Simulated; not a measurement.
# BaS and BaTe: how the bands change down the column

BaS and BaTe in one structure type (Fm3̄m), both calculated with the RPBE functional. They differ in one element alone, S and Te, which stand in one column of the periodic table. Each panel has its zero at its own valence-band top.

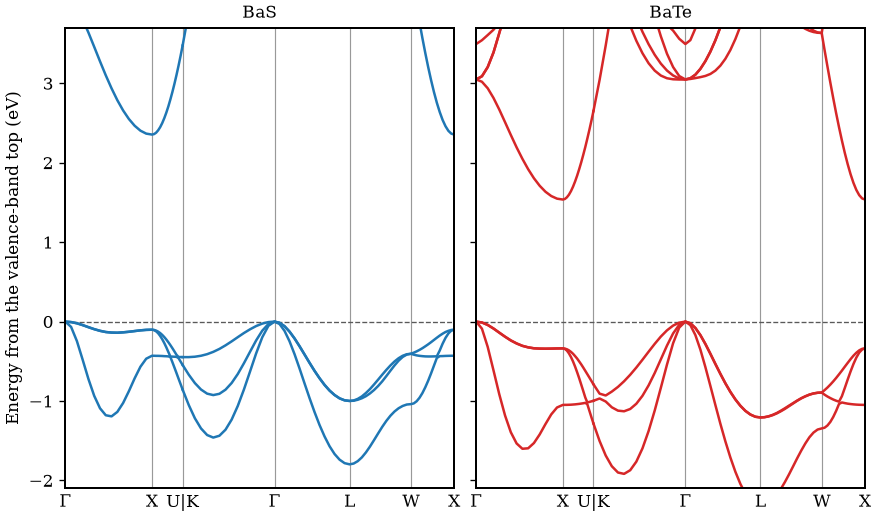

| compound | a (Å) | gap on the path (eV) | kind | valence top | conduction bottom |
| --- | --- | --- | --- | --- | --- |
| BaS | 6.39 | 2.35 | indirect | Γ | X |
| BaTe | 6.82 | 1.54 | indirect | Γ | X |

From BaS to BaTe the gap falls, from 2.35 to 1.54 eV. Both gaps are indirect on this path. Spin–orbit coupling is left out, which matters most for the heaviest of them.

What the underlying runs cost (SCF, bands and DOS, RPBE, 2 atoms, k-mesh 8×8×8, cutoff 420 eV), on shared hosts:

| formula | dense mesh | hardware | wall time |
| --- | --- | --- | --- |
| BaS | 14×14×14 | 2 threads of Intel Xeon Platinum 8488C (Sapphire Rapids) | 3.1 s |
| BaTe | 12×12×12 | 2 threads of Arm Neoverse V2 | 6.2 s |
